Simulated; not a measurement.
# V_Zn (+1) in a 54-atom cell of ZnS (F-43m)

One charge state (+1) of a vacancy in ZnS (F-43m), run in a cell of 54 host atoms with 1 Zn taken out.

Main program and level: unnamed code; plane-wave PAW DFT, r2SCAN; relaxation and single points of a defect supercell at fixed charge in a uniform background.

## (1) Set-up

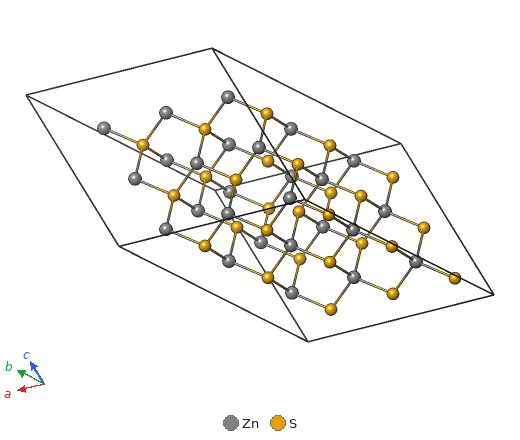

The starting structure, seen from a free direction (zinc grey, sulfur orange).

The cell holds 53 atoms: 26 Zn and 27 S. Its edges and angles: a = 11.435 Å, b = 11.435 Å, c = 11.435 Å, α = 60.0°, β = 60.0°, γ = 60.0°. It derives from ZnS (space group F-43m). Nearest the centre at fractional (0.667, 0.333, 0.667): S22 at 2.33 Å, S40 at 2.33 Å, S28 at 2.33 Å, S24 at 2.33 Å, Zn50 at 3.81 Å, Zn43 at 3.81 Å, Zn35 at 3.81 Å, Zn11 at 3.81 Å. The cell carries charge +1.

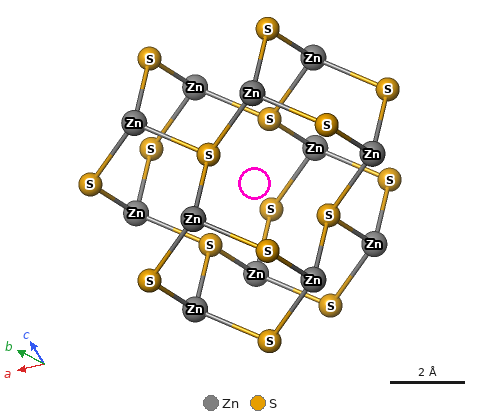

The atoms within 5 Å of the centre. A ring marks the centre wherever it is empty.

The host's dielectric constants go in as inputs: 6.09 for the electrons alone, 9.21 with the ions, computed on the host (DFPT, PBEsol, on the r2SCAN cell), and a cell off the functional's own equilibrium shifts the ionic part.

The cell's shortest repeat is 11.4 Å.

Spin is on, and the cell's moment is fixed at 1 μB.

## (2) Geometry, r2SCAN

Each atom starts 0.05 Å or so off its site in a random direction: a symmetric start keeps its symmetry, and would miss off-centre moves and Jahn–Teller distortions. Forces are taken at one point at (¼, ¼, ¼). The cell holds 1 electron fewer than the neutral one, with a uniform background that keeps it neutral on the whole. The electron count is odd, so at least one spin is unpaired; this run locks the moment at 1 μB.

Input file qp1_M1.relax/input.yaml:

```yaml
crystal:
  lattice:
    - [0.0, 8.08548368, 8.08548368]
    - [8.08548368, 0.0, 8.08548368]
    - [8.08548368, 8.08548368, 0.0]
  atoms:
    - { symbol: Zn, position: [0.0, 0.0, 0.0] }
    - { symbol: S, position: [0.25, 0.25, 0.25] }
    - { symbol: Zn, position: [0.0, 0.0, 0.33333333] }
    - { symbol: S, position: [0.25, 0.25, 0.58333333] }
    - { symbol: Zn, position: [0.0, 0.0, 0.66666667] }
    - { symbol: S, position: [0.25, 0.25, 0.91666667] }
    - { symbol: Zn, position: [0.0, 0.33333333, 0.0] }
    - { symbol: S, position: [0.25, 0.58333333, 0.25] }
    - { symbol: Zn, position: [0.0, 0.33333333, 0.33333333] }
    - { symbol: S, position: [0.25, 0.58333333, 0.58333333] }
    - { symbol: Zn, position: [0.0, 0.33333333, 0.66666667] }
    - { symbol: S, position: [0.25, 0.58333333, 0.91666667] }
    - { symbol: Zn, position: [0.0, 0.66666667, 0.0] }
    - { symbol: S, position: [0.25, 0.91666667, 0.25] }
    - { symbol: Zn, position: [0.0, 0.66666667, 0.33333333] }
    - { symbol: S, position: [0.25, 0.91666667, 0.58333333] }
    - { symbol: Zn, position: [0.0, 0.66666667, 0.66666667] }
    - { symbol: S, position: [0.25, 0.91666667, 0.91666667] }
    - { symbol: Zn, position: [0.33333333, 0.0, 0.0] }
    - { symbol: S, position: [0.58333333, 0.25, 0.25] }
    - { symbol: Zn, position: [0.33333333, 0.0, 0.33333333] }
    - { symbol: S, position: [0.58333333, 0.25, 0.58333333] }
    - { symbol: Zn, position: [0.33333333, 0.0, 0.66666667] }
    - { symbol: S, position: [0.58333333, 0.25, 0.91666667] }
    - { symbol: Zn, position: [0.33333333, 0.33333333, 0.0] }
    - { symbol: S, position: [0.58333333, 0.58333333, 0.25] }
    - { symbol: Zn, position: [0.33333333, 0.33333333, 0.33333333] }
    - { symbol: S, position: [0.58333333, 0.58333333, 0.58333333] }
    - { symbol: Zn, position: [0.33333333, 0.33333333, 0.66666667] }
    - { symbol: S, position: [0.58333333, 0.58333333, 0.91666667] }
    - { symbol: Zn, position: [0.33333333, 0.66666667, 0.0] }
    - { symbol: S, position: [0.58333333, 0.91666667, 0.25] }
    - { symbol: Zn, position: [0.33333333, 0.66666667, 0.33333333] }
    - { symbol: S, position: [0.58333333, 0.91666667, 0.58333333] }
    - { symbol: Zn, position: [0.33333333, 0.66666667, 0.66666667] }
    - { symbol: S, position: [0.58333333, 0.91666667, 0.91666667] }
    - { symbol: Zn, position: [0.66666667, 0.0, 0.0] }
    - { symbol: S, position: [0.91666667, 0.25, 0.25] }
    - { symbol: Zn, position: [0.66666667, 0.0, 0.33333333] }
    - { symbol: S, position: [0.91666667, 0.25, 0.58333333] }
    - { symbol: Zn, position: [0.66666667, 0.0, 0.66666667] }
    - { symbol: S, position: [0.91666667, 0.25, 0.91666667] }
    - { symbol: Zn, position: [0.66666667, 0.33333333, 0.0] }
    - { symbol: S, position: [0.91666667, 0.58333333, 0.25] }
    - { symbol: Zn, position: [0.66666667, 0.33333333, 0.33333333] }
    - { symbol: S, position: [0.91666667, 0.58333333, 0.58333333] }
    - { symbol: S, position: [0.91666667, 0.58333333, 0.91666667] }
    - { symbol: Zn, position: [0.66666667, 0.66666667, 0.0] }
    - { symbol: S, position: [0.91666667, 0.91666667, 0.25] }
    - { symbol: Zn, position: [0.66666667, 0.66666667, 0.33333333] }
    - { symbol: S, position: [0.91666667, 0.91666667, 0.58333333] }
    - { symbol: Zn, position: [0.66666667, 0.66666667, 0.66666667] }
    - { symbol: S, position: [0.91666667, 0.91666667, 0.91666667] }
  host:
    repeats: [3, 3, 3]
    atoms:
      - { symbol: Zn, position: [0.0, 0.0, 0.0] }
      - { symbol: S, position: [0.75, 0.75, 0.75] }
total_charge: 1
basis:
  ecutwfc: 500
  xc_grid: 2
hamiltonian:
  xc: r2scan
  pseudopotentials: { kind: paw, paw: { folder: soft_1 } }
kpoints:
  mp_grid: { grid: [1, 1, 1], shift: [0.25, 0.25, 0.25] }
magnetization:
  spin_polarized: true
  initial_magnetization: 1
  spin_locking: { lock_magnetization: hard }
scf:
  occupations: { method: fixed }
  max_iter: 100
output:
  forces: true
  charged_corrections:
    epsilon: 6.09
    static_epsilon: 9.21
    defect_position: [0.666667, 0.333333, 0.666667]
relax:
  f_tol: 0.02
  max_steps: 80
  random_displacement: { amplitude: 0.05, seed: 2656 }
checkpoint:
  write: "../qp1_M1.relax.run"
  compress: false
  write_wavefunctions: true
  write_every: 100000
```

On the command line:

```bash
$ dft run input.yaml --threads 4 --pin off --max-ram 15073MiB --backend cpu --events-out ev --progress --plain --runs-dir out
```

Numbers of over 12 decimals in the logs are rounded to 6 here.

The log of the run:

```text
[... repeated set-up lines and file paths are left out, and long positions are rounded to six places ...]
Warning: This run holds its total moment fixed (magnetization.spin_locking.lock_magnetization: hard) and mixes its density by anderson or broyden (scf.mixing.algorithm, typed or taken by auto). [...]
Engine: dft, aarch64-unknown-linux-gnu
Pseudopotentials: kind: paw
Pseudopotential: Zn, paw, valence charge 12, recommended cutoff 500 eV (meta_gga), soft_1/Zn.paw
Pseudopotential: S, paw, valence charge 6, recommended cutoff 500 eV (meta_gga), soft_1/S.paw
Functional definition: r2SCAN
  parameter k0 = 0.174
  parameter k1 = 0.065
  parameter a1 = 4.9479
  exchange = r2scan_x(k0 = k0, k1 = k1, a1 = a1)
  correlation = r2scan_c
Crystal: 53 atoms, lattice volume = 1057.178 Å³
Basis set: ecut = 500 eV, 26813 PW (Γ), exchange–correlation on 180×180×180 points (8 copies of the dense FFT grid, shifted against one another)
Bands: 290, of which v1, the nominal top of the filled ones, is band 237 counted from 1 (236 counted from 0)
Symmetry: 1 space group operations
k-points: 1
Non-local potential: Zn, projectors of the file, l = 0: 2, l = 1: 2, l = 2: 3, l = 3: 1
Non-local potential: S, projectors of the file, l = 0: 2, l = 1: 2, l = 2: 1
PAW form: soft (Blöchl's): semilocal exchange-correlation on the pseudo side does not see the compensation charge
PAW frozen core: Zn, regenerated for the run's functional (the file was generated under x = pbe(κ = 0.804, μ = 0.219515), c = pbe(β = 0.066725))
PAW frozen core: S, regenerated for the run's functional (the file was generated under x = pbe(κ = 0.804, μ = 0.219515), c = pbe(β = 0.066725))
PAW one-centre angular grid: Zn, 590 points (default); XC on 160 Gauss nodes
PAW one-centre angular grid: S, 302 points (default); XC on 160 Gauss nodes
Initial density: superposition of atomic densities (chi_scale 0.1, normalization cell, long waves kept (reshape's long-wave potential 0.16 eV rms))
Starting moments: Σ|m| = 1 μB on 53 of 53 sites
Initial wavefunctions: pseudopotential atomic-orbital guess
Functional: x = r2scan, c = r2scan; τ floored in thin density (d = 2e-4 eV/Å³)
SCF iter   1: F=—  HF=-110978.553699 eV  |F-HF|=—  |Δ(HF+E_count)|=         —  Δρ=3.21e-2 (↑2.99e-2 ↓3.21e-2)  dr2=2.48e1  dr2_τ=1.05e-1  dr2_m=7.96e-2  M=1.000 μB ∫|m|=1.044 μB  β_m=1.20  ethr=3.10e-3  ⟨swp⟩=4.0  Hψ=2110  notcnv=0  defer=102
preconditioner: auto → Resta (q_TF=auto, 2.386 Å⁻¹)  ε∞=5.3  [insulator: Δε(μ)=0.039 eV  Ē_g=12.034 eV  n_scr=258 (ndim 8)  ℏωp=24.8 eV  f_vac=0.003  ε∞_Penn≈5.3]
spin=Collinear: Resta preconditioning applied to the charge; magnetization (m = ρ↑ − ρ↓) channel mixes plain (no charge-response kernel on spin).
SCF iter   2: F=—  HF=-110975.476632 eV  |F-HF|=—  |Δ(HF+E_count)|=    3.08e0  Δρ=1.82e-2 (↑1.82e-2 ↓1.70e-2)  dr2=1.06e1  dr2_τ=3.89e-2  dr2_m=4.95e-2  M=1.000 μB ∫|m|=1.883 μB  β_m=1.20  ethr=3.10e-3  ⟨swp⟩=2.0  Hψ=931  notcnv=0  defer=103  κ⁻¹=1.0e0(r=1)
SCF iter   3: F=—  HF=-110975.244116 eV  |F-HF|=—  |Δ(HF+E_count)|=   2.33e-1  Δρ=1.06e-2 (↑1.06e-2 ↓1.05e-2)  dr2=3.66e0  dr2_τ=2.04e-2  dr2_m=1.45e-2  M=1.000 μB ∫|m|=1.893 μB  β_m=1.20  ethr=2.24e-3  ⟨swp⟩=2.0  Hψ=773  notcnv=0  defer=103  κ⁻¹=3.2e-1(r=2)
SCF iter   4: F=—  HF=-110975.167410 eV  |F-HF|=—  |Δ(HF+E_count)|=   7.67e-2  Δρ=5.70e-3 (↑5.70e-3 ↓5.16e-3)  dr2=1.40e0  dr2_τ=4.38e-3  dr2_m=1.89e-2  M=1.000 μB ∫|m|=2.040 μB  β_m=1.20  ethr=7.74e-4  ⟨swp⟩=2.5  Hψ=786  notcnv=0  defer=103  κ⁻¹=1.1e-2(r=3)
SCF iter   5: F=—  HF=-110975.205283 eV  |F-HF|=—  |Δ(HF+E_count)|=   3.79e-2  Δρ=3.35e-3 (↑2.54e-3 ↓3.35e-3)  dr2=6.18e-1  dr2_τ=1.89e-3  dr2_m=6.50e-3  M=1.000 μB ∫|m|=1.992 μB  β_m=1.20  ethr=2.95e-4  ⟨swp⟩=2.5  Hψ=988  notcnv=0  defer=103  κ⁻¹=4.8e-3(r=4)
SCF iter   6: F=—  HF=-110975.199879 eV  |F-HF|=—  |Δ(HF+E_count)|=   5.40e-3  Δρ=2.27e-3 (↑2.27e-3 ↓2.17e-3)  dr2=3.06e-1  dr2_τ=7.51e-4  dr2_m=1.56e-3  M=1.000 μB ∫|m|=2.042 μB  β_m=1.20  ethr=1.31e-4  ⟨swp⟩=2.0  Hψ=985  notcnv=0  defer=103  κ⁻¹=4.2e-3(r=5)
SCF iter   7: F=—  HF=-110975.220745 eV  |F-HF|=—  |Δ(HF+E_count)|=   2.09e-2  Δρ=5.20e-3 (↑5.20e-3 ↓1.36e-3)  dr2=8.52e-1  dr2_τ=4.69e-3  dr2_m=6.73e-2  M=1.000 μB ∫|m|=2.268 μB  β_m=1.20  ethr=6.48e-5  ⟨swp⟩=3.0  Hψ=922  notcnv=0  defer=103  κ⁻¹=1.6e-3(r=6)
SCF iter   8: F=—  HF=-110975.228539 eV  |F-HF|=—  |Δ(HF+E_count)|=   7.79e-3  Δρ=5.25e-3 (↑5.25e-3 ↓1.23e-3)  dr2=8.22e-1  dr2_τ=4.75e-3  dr2_m=7.12e-2  M=1.000 μB ∫|m|=2.367 μB  β_m=1.20  ethr=6.48e-5  ⟨swp⟩=1.5  Hψ=633  notcnv=0  defer=103  κ⁻¹=4.4e-4(r=7)
SCF iter   9: F=—  HF=-110975.257764 eV  |F-HF|=—  |Δ(HF+E_count)|=   2.92e-2  Δρ=5.23e-3 (↑5.23e-3 ↓1.13e-3)  dr2=9.08e-1  dr2_τ=4.76e-3  dr2_m=6.48e-2  M=1.000 μB ∫|m|=2.510 μB  β_m=1.20  ethr=6.48e-5  ⟨swp⟩=2.0  Hψ=906  notcnv=0  defer=100  κ⁻¹=9.7e-5(r=8)
SCF iter  10: F=—  HF=-110975.247282 eV  |F-HF|=—  |Δ(HF+E_count)|=   1.05e-2  Δρ=4.77e-3 (↑4.77e-3 ↓1.13e-3)  dr2=7.58e-1  dr2_τ=3.84e-3  dr2_m=5.29e-2  M=1.000 μB ∫|m|=2.504 μB  β_m=1.20  ethr=6.48e-5  ⟨swp⟩=2.0  Hψ=693  notcnv=0  defer=98  κ⁻¹=1.4e-4(r=8)
SCF iter  11: F=—  HF=-110975.249144 eV  |F-HF|=—  |Δ(HF+E_count)|=   1.86e-3  Δρ=3.20e-3 (↑3.20e-3 ↓1.15e-3)  dr2=4.37e-1  dr2_τ=1.60e-3  dr2_m=1.74e-2  M=1.000 μB ∫|m|=2.564 μB  β_m=1.20  ethr=6.48e-5  ⟨swp⟩=2.5  Hψ=986  notcnv=0  defer=103  κ⁻¹=3.7e-4(r=8)
SCF iter  12: F=—  HF=-110975.224842 eV  |F-HF|=—  |Δ(HF+E_count)|=   2.43e-2  Δρ=1.33e-3 (↑1.33e-3 ↓1.05e-3)  dr2=5.07e-2  dr2_τ=2.77e-4  dr2_m=4.13e-3  M=1.000 μB ∫|m|=2.572 μB  β_m=1.20  ethr=6.48e-5  ⟨swp⟩=3.0  Hψ=936  notcnv=0  defer=103  κ⁻¹=1.8e-4(r=8)
SCF iter  13: F=—  HF=-110975.239361 eV  |F-HF|=—  |Δ(HF+E_count)|=   1.45e-2  Δρ=2.73e-3 (↑2.73e-3 ↓8.39e-4)  dr2=1.91e-1  dr2_τ=1.31e-3  dr2_m=1.89e-2  M=1.000 μB ∫|m|=2.390 μB  β_m=1.20  ethr=1.07e-5  ⟨swp⟩=2.5  Hψ=916  notcnv=0  defer=103  κ⁻¹=3.4e-4(r=8)
SCF iter  14: F=—  HF=-110975.246295 eV  |F-HF|=—  |Δ(HF+E_count)|=   6.93e-3  Δρ=2.44e-3 (↑2.44e-3 ↓7.23e-4)  dr2=1.71e-1  dr2_τ=9.80e-4  dr2_m=1.40e-2  M=1.000 μB ∫|m|=2.331 μB  β_m=1.20  ethr=1.07e-5  ⟨swp⟩=3.0  Hψ=928  notcnv=0  defer=103  κ⁻¹=3.8e-4(r=8)
SCF iter  15: F=—  HF=-110975.246581 eV  |F-HF|=—  |Δ(HF+E_count)|=   2.86e-4  Δρ=1.36e-3 (↑1.36e-3 ↓5.67e-4)  dr2=5.65e-2  dr2_τ=2.76e-4  dr2_m=3.75e-3  M=1.000 μB ∫|m|=2.325 μB  β_m=1.20  ethr=1.07e-5  ⟨swp⟩=3.0  Hψ=1363  notcnv=0  defer=103  κ⁻¹=6.6e-4(r=8)
[...]
SCF iter  17: F=—  HF=-110975.888577 eV  |F-HF|=—  |Δ(HF+E_count)|=   4.00e-7  Δρ=2.39e-6 (↑2.39e-6 ↓2.12e-6)  dr2=1.68e-7  dr2_τ=1.08e-9  dr2_m=8.85e-9  M=1.000 μB ∫|m|=2.024 μB  β_m=1.20  ethr=1.45e-10  ⟨swp⟩=3.0  Hψ=1401  notcnv=0  defer=103  κ⁻¹=1.2e-5(r=8)
SCF iter  18: F=—  HF=-110975.888577 eV  |F-HF|=—  |Δ(HF+E_count)|=   2.03e-8  Δρ=1.95e-6 (↑1.95e-6 ↓1.05e-6)  dr2=5.84e-8  dr2_τ=4.78e-10  dr2_m=1.16e-8  M=1.000 μB ∫|m|=2.023 μB  β_m=1.20  ethr=2.11e-11  ⟨swp⟩=2.0  Hψ=2420  notcnv=0  κ⁻¹=1.3e-5(r=8)
SCF iter  19: F=—  HF=-110975.888577 eV  |F-HF|=—  |Δ(HF+E_count)|=   2.29e-8  Δρ=7.94e-7 (↑5.75e-7 ↓7.94e-7)  dr2=2.31e-8  dr2_τ=1.67e-10  dr2_m=1.40e-9  M=1.000 μB ∫|m|=2.023 μB  β_m=1.20  ethr=1.24e-11  ⟨swp⟩=4.0  Hψ=1840  notcnv=0  κ⁻¹=2.5e-5(r=8)
SCF iter  20: F=—  HF=-110975.888577 eV  |F-HF|=—  |Δ(HF+E_count)|=  7.57e-10  Δρ=5.34e-7 (↑5.34e-7 ↓4.36e-7)  dr2=9.17e-9  dr2_τ=4.52e-11  dr2_m=6.28e-10  M=1.000 μB ∫|m|=2.023 μB  β_m=1.20  ethr=4.89e-12  ⟨swp⟩=3.0  Hψ=1526  notcnv=0  κ⁻¹=1.3e-4(r=8)
SCF iter  21: F=-110975.888577 eV  HF=-110975.888577 eV  |F-HF|=5.24e-10  |Δ(HF+E_count)|=   1.34e-9  Δρ=2.86e-7 (↑2.14e-7 ↓2.86e-7)  dr2=2.50e-9  dr2_τ=1.96e-11  dr2_m=1.92e-10  M=1.000 μB ∫|m|=2.023 μB  ethr=1.94e-12  ⟨swp⟩=3.0  Hψ=1518  notcnv=0
at 2 of the mixer's solves, the last at iteration 4, it left a direction of its history that read negative out of its fit and stepped the other way along it
SCF 19 converged in 21 iterations: F = -110975.888577 eV  dr2 = 2.50e-9
relax step  19: F+E_penalty+E_count = -110975.88857728 eV  Δ(F+E_penalty+E_count) = +9.213e-7 eV  max|allowed force component| = 6.820e-3 eV/Å  Δτ_max = 0.0047 Å  (21 SCF iters, accepted)
NSCF: frozen V_eff on 1 k-points
the band table was solved once a step of the walk had ended and its energy, with any forces and stress, was formed, with the checks that follow a solve (2602 applications of the Hamiltonian). They found nothing against the state; [...]
iter 1 solved again at ethr=1.00e-12 eV; its pass at ethr=3.10e-3 eV (dr2=2.51e-9 eV) is discarded
SCF iter   1: F=—  HF=-110975.888577 eV  |F-HF|=—  |Δ(HF+E_count)|=         —  Δρ=2.86e-7 (↑2.13e-7 ↓2.86e-7)  dr2=2.50e-9  dr2_τ=1.96e-11  dr2_m=1.92e-10  M=1.000 μB ∫|m|=2.023 μB  β_m=1.20  ethr=1.00e-12  ⟨swp⟩=2.0  Hψ=2086  notcnv=0
SCF iter   2: F=-110975.888577 eV  HF=-110975.888577 eV  |F-HF|=9.60e-10  |Δ(HF+E_count)|=  5.82e-10  Δρ=2.23e-7 (↑2.18e-7 ↓2.23e-7)  dr2=2.38e-9  dr2_τ=8.02e-12  dr2_m=7.32e-11  M=1.000 μB ∫|m|=2.023 μB  ethr=1.00e-12  ⟨swp⟩=2.5  Hψ=1055  notcnv=0
SCF 20 converged in 2 iterations: F = -110975.888577 eV  dr2 = 2.38e-9
NSCF: frozen V_eff on 1 k-points
the band table was solved once a step of the walk had ended and its energy, with any forces and stress, was formed, with the checks that follow a solve (1774 applications of the Hamiltonian). They found nothing against the state; [...]
SCF converged after 2 iterations
Stability not checked: this state was not tested for a lower state beside it, because the mixer in use, unlike msr1, does not test its closes by its own steps (another_mixer; see scf.mixing.algorithm and scf.lower_state_search)
Magnetization: 1.0000 μB (237.0000 up, 236.0000 down)
Absolute magnetization: 2.0521 μB (∫|ρ↑−ρ↓|, with the PAW one-centre terms)
Spin contamination: 0.3134 ħ² per cell (⟨S²⟩ above its minimum at these occupations)
Per-site moments (μB) at R_I (Å): [(-0.00169348, 0.960058), (0.056618, 0.962234), (-0.00288798, 0.961341), [... 50 left out ...]
Free energy (F): -110975.888577 eV
Harris-Foulkes:  -110975.888577 eV  (|F-HF|=9.60e-10)
Internal energy: -110975.888577 eV  (E = F + TS)
E sigma→0 (E₀):  -110975.888577 eV
Fermi energy:    5.271009 (↑ 5.271009, ↓ 5.158380) eV
--- Per-component energies (eV) ---
  E_band       = -165.373315
  E_kinetic    = 6634.732003
  E_local      = -60144.072385  (includes V_loc(G=0)·N_el)
  E_nonlocal   = 22401.532765
  E_hartree    = 23043.389534
  E_xc         = -4071.943079
  E_vxc        = -3721.411786  (∫ρ·V_xc dr)
  E_paw        = -66476.264255  (= ΣΔE_a)
  E_vpaw       = -11604.107292  (= ΣTr[D̂ρ^β])
  E_aug_tail   = 0.001794  (compensation charges beyond the density's cutoff)
  E_vtau       = 181.172602  (kinetic-family band-sum trace: ∫τ·v_τ [+ j·A + Jᵃ·Aᵃ] dr)
  E_ewald      = -32355.553216
  E_core_change = -7.711740  (= ΣΔE_core)
  E_smearing   = -0.000000  (= −TS)
  E_closure    = -0.000000  (closes the sum)
  E_deformation_potential = 11.693278  (in the stress; not in F)
  Σ components = -110975.888577   (vs F -110975.888577, Δ=0.00e0)
--- Forces (eV/Å), atoms counted from 1 ---
  atom   1  Zn    -0.00221772    -0.00001439     0.00145571
  atom   2  S      0.00107621     0.00022362    -0.00177729
  [... 8 atoms left out ...]
  atom  11  Zn    -0.00183794     0.00315168     0.00182548
  [... 10 atoms left out ...]
  atom  22  S      0.00173739    -0.00682478     0.00087447
  [... 1 atom left out ...]
  atom  24  S      0.00221410    -0.00064519     0.00159231
  atom  25  Zn    -0.00171169     0.00160939     0.00143314
  [... 2 atoms left out ...]
  atom  28  S      0.00260521    -0.00018297    -0.00341537
  [... 6 atoms left out ...]
  atom  35  Zn    -0.00102192     0.00264597     0.00164038
  [... 4 atoms left out ...]
  atom  40  S      0.00030300     0.00158470    -0.00289579
  [... 2 atoms left out ...]
  atom  43  Zn    -0.00277920    -0.00015927     0.00019467
  [... 6 atoms left out ...]
  atom  50  Zn     0.00036097     0.00055957     0.00143288
  [... 1 atom left out ...]
  atom  52  Zn    -0.00287362    -0.00056888    -0.00092636
  [... 1 atom left out ...]
  max |Σ_I F_I| component: 4.11e-4 eV/Å
--- Charged-cell corrections in eV (Makov–Payne, q = +1.000 e, ε = 9.210) ---
  F (periodic)     = -110975.888577  (uncorrected; the corrections below are reported, never added to it)
  E_corr1          = +0.221642  (monopole, q²α_M/2εL)
  F Makov-Payne    = -110975.666935  (F + E_corr1; no measured alignment; for a localised charge, not one spread in a band: unchecked)
  no potential alignment in this run, which stands beside a crystal: run the host's input off dft write-host-input, and read the two finished runs by dft place-levels (neither reads a slab, a wire or a sheet, whose cell leaves a vacuum)
--- Band table (eV) ---
  k-point 0 ↑: bands = ["-8.3194", "-7.9458", "-7.7605", "-7.7599", [... 282 left out ...] "12.4529", "12.4902", "12.7089", "12.7153"]
  k-point 0 ↓: bands = ["-8.2947", "-7.9226", "-7.7309", "-7.7304", [... 282 left out ...] "12.4604", "12.4980", "12.7161", "12.7205"]
--- Relaxed structure (19 steps of the walk, 16 accepted, 0 SCFs on fresh bases) ---
  F+E_penalty+E_count = -110975.88857728 eV   max|allowed force component| = 6.820e-3 eV/Å
  atoms:
    - { symbol: Zn, position: [-0.001223, 0.000661, -0.000518] }
    - { symbol: S, position: [0.249885, 0.250172, 0.249679] }
    [... 8 atoms left out ...]
    - { symbol: Zn, position: [-0.000659, 0.332226, 0.665251] }
    [... 10 atoms left out ...]
    - { symbol: S, position: [0.589328, 0.255993, 0.589156] }
    [... 1 atom left out ...]
    - { symbol: S, position: [0.581823, 0.249067, 0.921787] }
    - { symbol: Zn, position: [0.335386, 0.332786, -0.002961] }
    [... 2 atoms left out ...]
    - { symbol: S, position: [0.581895, 0.588761, 0.582118] }
    [... 6 atoms left out ...]
    - { symbol: Zn, position: [0.335411, 0.663965, 0.665804] }
    [... 4 atoms left out ...]
    - { symbol: S, position: [0.921554, 0.248880, 0.581862] }
    [... 2 atoms left out ...]
    - { symbol: Zn, position: [0.664977, 0.332377, 4.590709334761911e-5] }
    [... 6 atoms left out ...]
    - { symbol: Zn, position: [0.665236, 0.664200, 0.335918] }
    [... 1 atom left out ...]
    - { symbol: Zn, position: [0.664999, 0.667053, 0.665456] }
    [... 1 atom left out ...]
```

The job ended after 36 min (4 threads of Arm Neoverse V2, shared host; peak memory 4.8 GiB).

[end of part 1 of 2]

[Logs are printed without paths, hosts, clocks, repeated set-up lines and the standing remarks that a program may print on its own settings, such as how far it seeks lower states.]

[Hosts, paths, dates, database ids (printed as entryN), source tags and the programs' standing remarks are cut or masked in the printed files.]

[A defect's name tells the site on which it was built; relaxed atoms can leave that site.]

[For some hosts the program warned that the k-mesh of the response run may be too coarse for force constants and the static dielectric constant; such warnings are not shown here.]
